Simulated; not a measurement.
## Geometry relaxation of LaTiO₃ (part 1 of 3)

LaTiO₃ (20 atoms in the cell), computed with DFT PBE, scalar-relativistic, plane waves, PAW, spin-polarised.

The structure derives from an entry of the Crystallography Open Database. Figures and captions count atoms from 1; the log counts them from 0 in places.

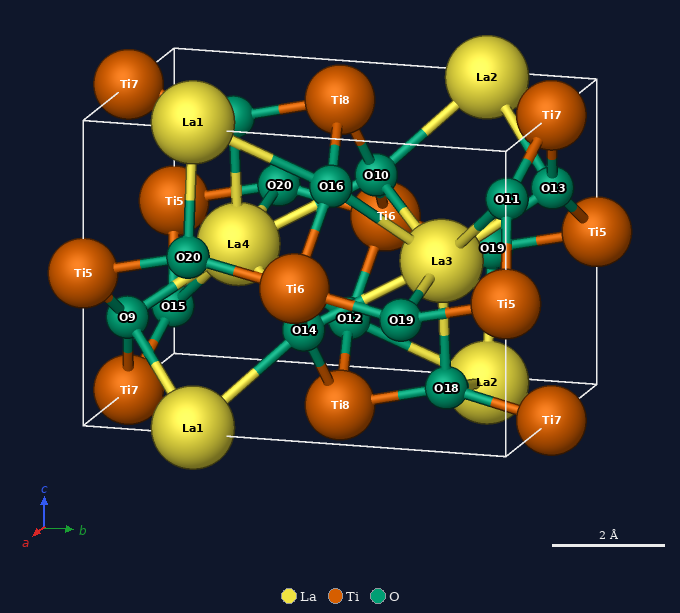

Figure 1. The input geometry (ball-and-stick view of the cell of the calculation, seen slightly off an axis; atoms are numbered from 1 in the order of the input).

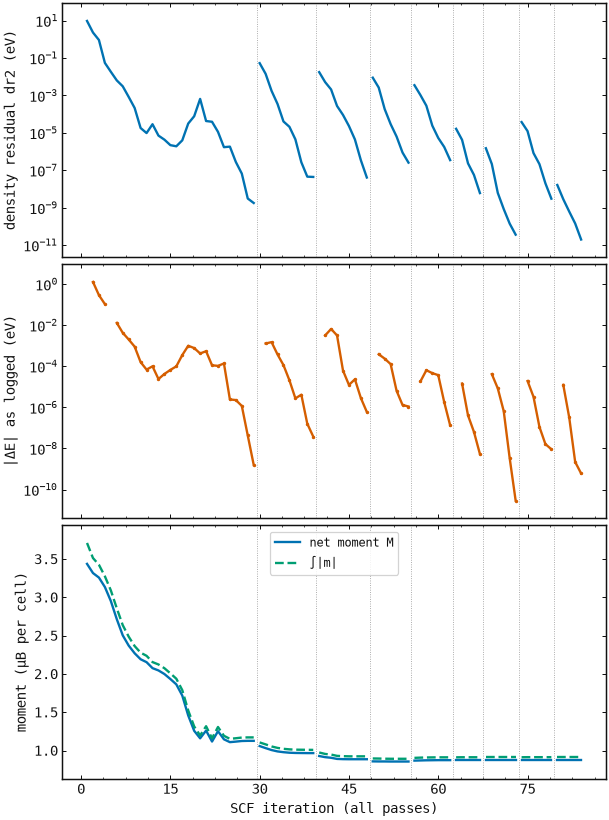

Figure 2. Convergence of the self-consistent field: density residual dr2, size of the energy change and magnetic moment against the SCF iteration. The dotted lines part the SCF passes of the relaxation: geometry steps, rejected trials and re-solves on a re-selected basis. The 9 passes take 5 to 29 iterations each, 84 in all. The net moment goes from 3.4 to 0.9 μB per cell.

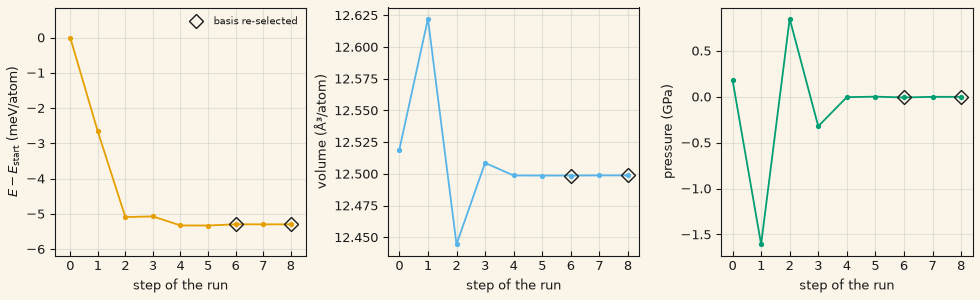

Figure 3. Progress of the relaxation, step by step (the first geometry is step 0 here and step 1 in the log).

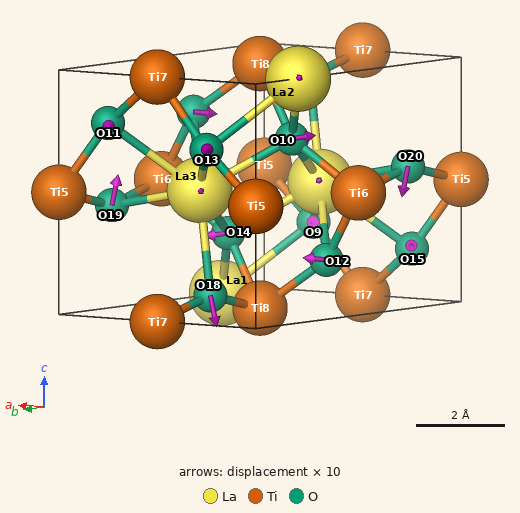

Figure 4. The starting structure with the displacements (without the part carried along by the change of the cell) as pink arrows, magnified 10 times (ball-and-stick view of the cell of the calculation, seen at an oblique angle). The energy falls by 5.3 meV per atom in 6 geometry steps. The largest force component goes from 0.28 to 0.0011 eV/Å. Pressure: 0.18 GPa at the start and 0.00 GPa at the end. 1 further SCF at an unchanged geometry re-selected the plane-wave basis for the new cell. The largest moves relative to the cell, 0.075 Å, are those of O17, O18, O19 and O20. Largest moves by element: O 0.075 Å, La 0.014 Å. Ti stays in place. The volume changes by −0.2 %, with a 5.616 → 5.659 Å (+0.8 %), b 7.915 → 7.912 Å (0.0 %), c 5.634 → 5.583 Å (−0.9 %). Among the contacts that change: La1–O20 3.234 → 3.143 Å, La1–O12 2.449 → 2.502 Å, Ti5–O13 2.057 → 2.029 Å, La1–O11 2.765 → 2.740 Å. Among the angles that change: Ti7–O18–Ti8 154.2° → 158.3°, La2–O18–La2 159.7° → 163.2°, Ti6–O14–Ti8 153.3° → 156.2°. The space group stays Pnma (No. 62). The energy change given includes the shifts at the re-selections in mid-walk, which come without any move. A last SCF at the same geometry on a re-selected plane-wave basis shifts the energy by +0.0 meV per atom. (Atoms are counted from 1 in the order of the input.)

The input and output of the run follow.

## Input file
```yaml
crystal:
  lattice:
    - [5.6156, 0.0, 0.0]
    - [0.0, 7.9145, 0.0]
    - [0.0, 0.0, 5.6336]
  atoms:
    - { symbol: La, position: [0.9543, 0.25, 0.0084] }
    - { symbol: La, position: [0.0457, 0.75, 0.9916] }
    - { symbol: La, position: [0.5457, 0.75, 0.5084] }
    - { symbol: La, position: [0.4543, 0.25, 0.4916] }
    - { symbol: Ti, position: [0.0, 0.0, 0.5], spin: 1.0 }
    - { symbol: Ti, position: [0.0, 0.5, 0.5], spin: 1.0 }
    - { symbol: Ti, position: [0.5, 0.0, 0.0], spin: 1.0 }
    - { symbol: Ti, position: [0.5, 0.5, 0.0], spin: 1.0 }
    - { symbol: O, position: [0.7059, 0.0417, 0.2904] }
    - { symbol: O, position: [0.2941, 0.5417, 0.7096] }
    - { symbol: O, position: [0.7941, 0.9583, 0.7904] }
    - { symbol: O, position: [0.2059, 0.4583, 0.2096] }
    - { symbol: O, position: [0.2941, 0.9583, 0.7096] }
    - { symbol: O, position: [0.7059, 0.4583, 0.2904] }
    - { symbol: O, position: [0.2059, 0.0417, 0.2096] }
    - { symbol: O, position: [0.7941, 0.5417, 0.7904] }
    - { symbol: O, position: [0.5087, 0.25, 0.9201] }
    - { symbol: O, position: [0.4913, 0.75, 0.0799] }
    - { symbol: O, position: [0.9913, 0.75, 0.4201] }
    - { symbol: O, position: [0.0087, 0.25, 0.5799] }
basis:
  ecutwfc: 420
  ecutrho_ratio: 4
kpoints:
  mp_grid: { grid: [4, 4, 4] }
hamiltonian:
  xc: pbe
scf:
  occupations: { method: gaussian, width: 0.05 }
output:
  forces: true
  stress: true
  eigenvalues: true
  populations: true
magnetization:
  spin_polarized: true
relax:
  f_tol: 0.01
  max_steps: 60
  cell: { stress_tol: 0.04 }
```

Command:
```bash
dft run input.yaml --threads 4 --pin off --max-ram 10240MiB --backend cpu --events-out ev --progress --plain --runs-dir out
```

## The program's output
```
La: projections on atomic orbitals take those of the free atom [Kr 4d10] 4f0 5s2 5p6 5d1 6s2, of charge +0.00 (hamiltonian.pseudopotentials.projection_atoms); the dataset's partial waves leave at most 1.9e-5 of an orbital's norm unspanned inside its sphere
Engine: dft, x86_64-unknown-linux-gnu
Pseudopotentials: kind: paw
Pseudopotential: La, paw, valence charge 11, recommended cutoff 420 eV (normal), La.paw
Pseudopotential: Ti, paw, valence charge 12, recommended cutoff 420 eV (normal), Ti.paw
Pseudopotential: O, paw, valence charge 6, recommended cutoff 420 eV (normal), O.paw
Functional definition: PBE
  parameter kappa = 0.804
  parameter beta = 0.06672455060314922
  exchange = pbe_x(kappa = kappa, mu = beta*pi^2/3)
  correlation = pbe_c(beta = beta)
Crystal: 20 atoms, lattice volume = 250.383 Å³
Basis set: ecut = 420 eV, 4887 PW (Γ), exchange–correlation on 80×108×80 points (8 copies of the dense FFT grid, shifted against one another)
Bands: 104, of which v1, the nominal top of the filled ones, is band 82 counted from 1 (81 counted from 0)
Symmetry: 8 space group operations
Space group: Pnma (ITA 62), of the structure as read, at distance tolerance 6.3e-5 Å
Magnetic group: BNS 62.441 (UNI 539), of the structure as read, at distance tolerance 6.3e-5 Å
k-points: 27 of 64
Non-local potential: La, projectors of the file, l = 0: 3, l = 1: 2, l = 2: 2, l = 3: 3
Non-local potential: Ti, projectors of the file, l = 0: 3, l = 1: 2, l = 2: 3, l = 3: 1
Non-local potential: O, projectors of the file, l = 0: 2, l = 1: 2, l = 2: 1
PAW form: soft (Blöchl's): semilocal exchange-correlation on the pseudo side does not see the compensation charge
PAW one-centre angular grid: La, 590 points (default); XC on 64 Gauss nodes
PAW one-centre angular grid: Ti, 590 points (default); XC on 64 Gauss nodes
PAW one-centre angular grid: O, 110 points (default); XC on 64 Gauss nodes
Initial density: superposition of atomic densities (chi_scale 0.1, normalization cell, long waves kept (reshape's long-wave potential 0.00 eV rms))
Starting moments: Σ|m| = 4 μB on 4 of 20 sites
Initial wavefunctions: pseudopotential atomic-orbital guess
Functional: x = pbe(κ = 0.804, μ = 0.2195149727645171), c = pbe(β = 0.06672455060314922)
SCF iter   1: F=—  HF=-41843.507398 eV  |F-HF|=—  |Δ(HF+E_count)|=         —  Δρ=3.72e-2 (↑3.72e-2 ↓2.67e-2)  dr2=9.64e0  dr2_m=4.68e-1  M=3.436 μB ∫|m|=3.709 μB  β_m=0.30  ethr=3.10e-3  ⟨swp⟩=4.0  Hψ=21079  notcnv=0
Mixer restart at iter 1: flushing history
preconditioner: auto → Kerker (q_TF=auto, 2.543 Å⁻¹)  [metal: Δε(μ)=0.000 eV  Ē_g=10.695 eV  σ=0.050 eV  W_gap=0.00  n_scr=66 (ndim 8)  ℏωp=26.1 eV  f_vac=0.000  D(μ)=18.37/eV (n_scr^D=220)]
spin=Collinear: Kerker preconditioning applied to the charge; magnetization (m = ρ↑ − ρ↓) channel mixes plain (no charge-response kernel on spin).
SCF iter   2: F=—  HF=-41842.230442 eV  |F-HF|=—  |Δ(HF+E_count)|=    1.28e0  Δρ=1.72e-2 (↑1.65e-2 ↓1.72e-2)  dr2=2.32e0  dr2_m=7.50e-2  M=3.316 μB ∫|m|=3.512 μB  β_m=0.39  ethr=3.10e-3  ⟨swp⟩=4.7  Hψ=11043  notcnv=0  defer=427
SCF iter   3: F=—  HF=-41842.522272 eV  |F-HF|=—  |Δ(HF+E_count)|=   2.92e-1  Δρ=1.04e-2 (↑9.84e-3 ↓1.04e-2)  dr2=9.24e-1  dr2_m=2.40e-2  M=3.257 μB ∫|m|=3.424 μB  β_m=0.62  ethr=1.41e-3  ⟨swp⟩=3.7  Hψ=7169  notcnv=0  defer=444
SCF iter   4: F=—  HF=-41842.629748 eV  |F-HF|=—  |Δ(HF+E_count)|=   1.07e-1  Δρ=2.23e-3 (↑2.18e-3 ↓2.23e-3)  dr2=5.52e-2  dr2_m=8.00e-4  M=3.134 μB ∫|m|=3.274 μB  β_m=0.72  ethr=5.64e-4  ⟨swp⟩=4.3  Hψ=10635  notcnv=0  defer=614
SCF iter   5: F=—  HF=-41842.640856 eV  |F-HF|=—  |Δ(HF+E_count)|=         —  Δρ=2.22e-3 (↑2.22e-3 ↓1.58e-3)  dr2=1.85e-2  dr2_m=3.83e-3  M=2.951 μB ∫|m|=3.090 μB  β_m=0.72  ethr=3.36e-5  ⟨swp⟩=2.2  Hψ=8575  notcnv=0  defer=789
Mixer restart at iter 5: flushing history
SCF iter   6: F=—  HF=-41842.653903 eV  |F-HF|=—  |Δ(HF+E_count)|=   1.30e-2  Δρ=2.15e-3 (↑1.94e-3 ↓2.15e-3)  dr2=6.40e-3  dr2_m=8.26e-3  M=2.714 μB ∫|m|=2.856 μB  β_m=0.86  ethr=1.13e-5  ⟨swp⟩=2.4  Hψ=9615  notcnv=0  defer=789
SCF iter   7: F=—  HF=-41842.658163 eV  |F-HF|=—  |Δ(HF+E_count)|=   4.26e-3  Δρ=2.11e-3 (↑2.11e-3 ↓1.81e-3)  dr2=3.10e-3  dr2_m=8.22e-3  M=2.503 μB ∫|m|=2.636 μB  β_m=0.93  ethr=3.90e-6  ⟨swp⟩=2.0  Hψ=9107  notcnv=0  defer=789
SCF iter   8: F=—  HF=-41842.660182 eV  |F-HF|=—  |Δ(HF+E_count)|=   2.02e-3  Δρ=1.30e-3 (↑1.20e-3 ↓1.30e-3)  dr2=8.37e-4  dr2_m=3.47e-3  M=2.369 μB ∫|m|=2.486 μB  β_m=0.97  ethr=1.89e-6  ⟨swp⟩=2.2  Hψ=10188  notcnv=0  defer=789
SCF iter   9: F=—  HF=-41842.661087 eV  |F-HF|=—  |Δ(HF+E_count)|=   9.05e-4  Δρ=5.51e-4 (↑5.51e-4 ↓5.05e-4)  dr2=2.15e-4  dr2_m=6.00e-4  M=2.269 μB ∫|m|=2.363 μB  β_m=0.92  ethr=5.10e-7  ⟨swp⟩=2.7  Hψ=10364  notcnv=0  defer=787
SCF iter  10: F=—  HF=-41842.661247 eV  |F-HF|=—  |Δ(HF+E_count)|=   1.60e-4  Δρ=2.17e-4 (↑1.62e-4 ↓2.17e-4)  dr2=1.83e-5  dr2_m=7.77e-5  M=2.191 μB ∫|m|=2.277 μB  β_m=0.96  ethr=1.31e-7  ⟨swp⟩=2.6  Hψ=10474  notcnv=0  defer=789
SCF iter  11: F=—  HF=-41842.661316 eV  |F-HF|=—  |Δ(HF+E_count)|=   6.90e-5  Δρ=1.66e-4 (↑1.36e-4 ↓1.66e-4)  dr2=9.82e-6  dr2_m=4.93e-5  M=2.153 μB ∫|m|=2.236 μB  β_m=0.98  ethr=1.11e-8  ⟨swp⟩=2.9  Hψ=10588  notcnv=0  defer=790
SCF iter  12: F=—  HF=-41842.661416 eV  |F-HF|=—  |Δ(HF+E_count)|=   1.00e-4  Δρ=1.29e-4 (↑1.29e-4 ↓1.25e-4)  dr2=2.92e-5  dr2_m=2.77e-5  M=2.075 μB ∫|m|=2.154 μB  β_m=0.93  ethr=5.99e-9  ⟨swp⟩=3.7  Hψ=13692  notcnv=0  defer=793
SCF iter  13: F=—  HF=-41842.661440 eV  |F-HF|=—  |Δ(HF+E_count)|=   2.40e-5  Δρ=1.22e-4 (↑1.22e-4 ↓1.21e-4)  dr2=7.19e-6  dr2_m=3.12e-5  M=2.045 μB ∫|m|=2.123 μB  β_m=0.95  ethr=5.99e-9  ⟨swp⟩=3.0  Hψ=11225  notcnv=0  defer=793
SCF iter  14: F=—  HF=-41842.661483 eV  |F-HF|=—  |Δ(HF+E_count)|=   4.23e-5  Δρ=1.50e-4 (↑1.50e-4 ↓1.29e-4)  dr2=4.36e-6  dr2_m=4.37e-5  M=1.998 μB ∫|m|=2.074 μB  β_m=0.32  ethr=4.38e-9  ⟨swp⟩=3.1  Hψ=11590  notcnv=0  defer=793
SCF iter  15: F=-41842.661540 eV  HF=-41842.661549 eV  |F-HF|=9.85e-6  |Δ(HF+E_count)|=   6.66e-5  Δρ=1.82e-4 (↑1.82e-4 ↓1.75e-4)  dr2=2.22e-6  dr2_m=7.23e-5  M=1.933 μB ∫|m|=2.007 μB  β_m=0.28  ethr=2.66e-9  ⟨swp⟩=3.6  Hψ=12154  notcnv=0  defer=793
SCF iter  16: F=-41842.661632 eV  HF=-41842.661649 eV  |F-HF|=1.69e-5  |Δ(HF+E_count)|=   9.94e-5  Δρ=2.48e-4 (↑2.48e-4 ↓2.37e-4)  dr2=1.93e-6  dr2_m=1.34e-4  M=1.863 μB ∫|m|=1.937 μB  β_m=0.73  ethr=1.35e-9  ⟨swp⟩=3.8  Hψ=12386  notcnv=0  defer=793
SCF iter  17: F=-41842.661952 eV  HF=-41842.662000 eV  |F-HF|=4.88e-5  |Δ(HF+E_count)|=   3.52e-4  Δρ=4.23e-4 (↑4.23e-4 ↓4.04e-4)  dr2=4.01e-6  dr2_m=3.90e-4  M=1.717 μB ∫|m|=1.788 μB  β_m=0.57  ethr=1.18e-9  ⟨swp⟩=4.4  Hψ=15167  notcnv=0  defer=793
SCF iter  18: F=-41842.662940 eV  HF=-41842.663001 eV  |F-HF|=6.08e-5  |Δ(HF+E_count)|=   1.00e-3  Δρ=5.64e-4 (↑5.64e-4 ↓5.58e-4)  dr2=3.17e-5  dr2_m=7.09e-4  M=1.457 μB ∫|m|=1.522 μB  β_m=1.00  ethr=1.18e-9  ⟨swp⟩=5.1  Hψ=16762  notcnv=0  defer=793
SCF iter  19: F=-41842.663777 eV  HF=-41842.663774 eV  |F-HF|=3.52e-6  |Δ(HF+E_count)|=   7.72e-4  Δρ=3.50e-4 (↑3.11e-4 ↓3.50e-4)  dr2=7.78e-5  dr2_m=2.22e-4  M=1.257 μB ∫|m|=1.314 μB  β_m=1.00  ethr=1.18e-9  ⟨swp⟩=5.4  Hψ=18085  notcnv=0  defer=787
SCF iter  20: F=-41842.663235 eV  HF=-41842.663352 eV  |F-HF|=1.17e-4  |Δ(HF+E_count)|=   4.22e-4  Δρ=1.26e-3 (↑1.13e-3 ↓1.26e-3)  dr2=6.57e-4  dr2_m=3.01e-3  M=1.159 μB ∫|m|=1.196 μB  β_m=1.00  ethr=1.18e-9  ⟨swp⟩=5.4  Hψ=19565  notcnv=0  defer=787  recentre
SCF iter  21: F=-41842.663770 eV  HF=-41842.663895 eV  |F-HF|=1.26e-4  |Δ(HF+E_count)|=   5.43e-4  Δρ=5.95e-4 (↑5.95e-4 ↓5.59e-4)  dr2=4.32e-5  dr2_m=7.49e-4  M=1.260 μB ∫|m|=1.317 μB  β_m=0.57  ethr=1.18e-9  ⟨swp⟩=5.5  Hψ=19816  notcnv=0  defer=768
SCF iter  22: F=-41842.663985 eV  HF=-41842.664007 eV  |F-HF|=2.26e-5  |Δ(HF+E_count)|=   1.12e-4  Δρ=3.61e-4 (↑3.38e-4 ↓3.61e-4)  dr2=3.94e-5  dr2_m=2.68e-4  M=1.117 μB ∫|m|=1.159 μB  β_m=0.59  ethr=1.18e-9  ⟨swp⟩=5.3  Hψ=16975  notcnv=0  defer=762
SCF iter  23: F=-41842.663825 eV  HF=-41842.663903 eV  |F-HF|=7.73e-5  |Δ(HF+E_count)|=   1.05e-4  Δρ=4.71e-4 (↑4.71e-4 ↓4.60e-4)  dr2=1.14e-5  dr2_m=4.94e-4  M=1.252 μB ∫|m|=1.307 μB  β_m=0.59  ethr=1.18e-9  ⟨swp⟩=5.3  Hψ=17095  notcnv=0  defer=756  recentre
SCF iter  24: F=-41842.664039 eV  HF=-41842.664040 eV  |F-HF|=8.29e-7  |Δ(HF+E_count)|=   1.37e-4  Δρ=5.94e-5 (↑5.94e-5 ↓5.94e-5)  dr2=1.73e-6  dr2_m=7.87e-6  M=1.146 μB ∫|m|=1.192 μB  β_m=0.80  ethr=1.18e-9  ⟨swp⟩=4.8  Hψ=16129  notcnv=0  defer=756
SCF iter  25: F=-41842.664039 eV  HF=-41842.664042 eV  |F-HF|=2.62e-6  |Δ(HF+E_count)|=   2.43e-6  Δρ=8.64e-5 (↑8.64e-5 ↓7.55e-5)  dr2=1.85e-6  dr2_m=1.44e-5  M=1.109 μB ∫|m|=1.152 μB  β_m=0.72  ethr=1.06e-9  ⟨swp⟩=3.9  Hψ=13865  notcnv=0  defer=756
SCF iter  26: F=-41842.664044 eV  HF=-41842.664044 eV  |F-HF|=6.19e-7  |Δ(HF+E_count)|=   2.27e-6  Δρ=4.73e-5 (↑4.73e-5 ↓4.49e-5)  dr2=2.79e-7  dr2_m=4.76e-6  M=1.116 μB ∫|m|=1.160 μB  β_m=0.86  ethr=1.06e-9  ⟨swp⟩=2.8  Hψ=10233  notcnv=0  defer=756
SCF iter  27: F=-41842.664045 eV  HF=-41842.664045 eV  |F-HF|=5.61e-8  |Δ(HF+E_count)|=   1.18e-6  Δρ=1.08e-5 (↑1.08e-5 ↓8.74e-6)  dr2=6.71e-8  dr2_m=1.97e-7  M=1.124 μB ∫|m|=1.169 μB  β_m=0.93  ethr=1.70e-10  ⟨swp⟩=3.8  Hψ=12867  notcnv=0  defer=756
SCF iter  28: F=-41842.664045 eV  HF=-41842.664045 eV  |F-HF|=1.53e-10  |Δ(HF+E_count)|=   4.28e-8  Δρ=1.21e-6 (↑1.21e-6 ↓1.14e-6)  dr2=3.12e-9  dr2_m=2.34e-9  M=1.126 μB ∫|m|=1.171 μB  β_m=0.97  ethr=4.09e-11  ⟨swp⟩=3.1  Hψ=10825  notcnv=0  defer=756
SCF iter  29: F=-41842.664045 eV  HF=-41842.664045 eV  |F-HF|=1.32e-9  |Δ(HF+E_count)|=   1.58e-9  Δρ=4.51e-7 (↑4.48e-7 ↓4.51e-7)  dr2=1.80e-9  dr2_m=5.02e-11  M=1.126 μB ∫|m|=1.171 μB  ethr=1.90e-12  ⟨swp⟩=14.5  Hψ=29839  notcnv=0
at 8 of the mixer's solves, the last at iteration 21, it left a direction of its history that read negative out of its fit and stepped the other way along it
SCF 1 converged in 29 iterations: F = -41842.664045 eV  dr2 = 1.80e-9
  greatest PAW one-centre occupation: 0.999 electrons in one spin orbital (limit 2), on the Ti atom at site 7 (counted from 0), in its partial waves of l = 0
relax step   1: F+E_penalty+E_count = -41842.66404545 eV  Δ(F+E_penalty+E_count) = +0.000e0 eV  max|allowed force component| = 2.794e-1 eV/Å  Δτ_max = 0.0000 Å  P = +0.182 GPa  Ω = 250.383 Å³  (29 SCF iters, dr2 threshold 1.00e-7 eV, accepted)
Crystal: 20 atoms, lattice volume = 252.444 Å³
Basis set: ecut = 420 eV, 4923 PW (Γ), exchange–correlation on 80×108×80 points (8 copies of the dense FFT grid, shifted against one another)
Initial density: handed on by an earlier stage of this run
Starting moments: Σ|m| = 4 μB on 4 of 20 sites; this step starts from the density that it was given
Initial wavefunctions: those handed on with the density
iter 1 solved again at ethr=3.25e-5 eV; its pass at ethr=3.10e-3 eV (dr2=5.32e-2 eV) is discarded
```

The PBE cell relaxation behind this (20 atoms in its input) took 8.1 min of wall time on 4 threads of Intel Xeon at 2.7 GHz, with a peak memory of 1.8 GiB. The host was shared, so the time is rough. The program was a development build.
